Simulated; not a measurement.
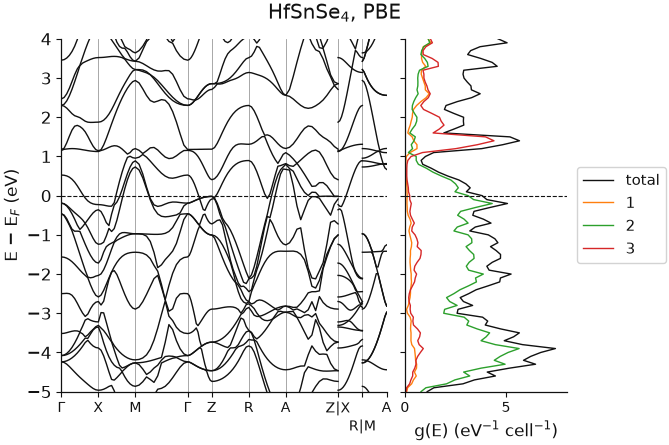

Band structure and density of states. Energies are counted from the Fermi level. The partial curves are projected on Löwdin-orthogonalised atomic shells.

The material is HfSnSe₄, space group P4/mmm (No. 123), 6 atoms in the cell.

Level of theory: DFT PBE, scalar-relativistic, plane waves, PAW, no spin polarisation, 8×8×6 k mesh, 420 eV cutoff.

### The numbered curves are projections. Which is which? The candidates: Hf 5d, Se 4p, Sn 5p.

1 is Sn 5p; 2 is Se 4p; 3 is Hf 5d.

### Does this material conduct, going by its bands?

A metal: 3 bands cross the Fermi level along this path.

The structure is an invented one, so it need not be a known or stable phase. Spin-orbit coupling is left out, which matters for Hf.

The PBE single point behind this (6 atoms in its input) took 2 min of wall time on one thread of Intel Xeon at 2.7 GHz, with a peak memory of 1 GiB. The host was shared, and the program was a development build.
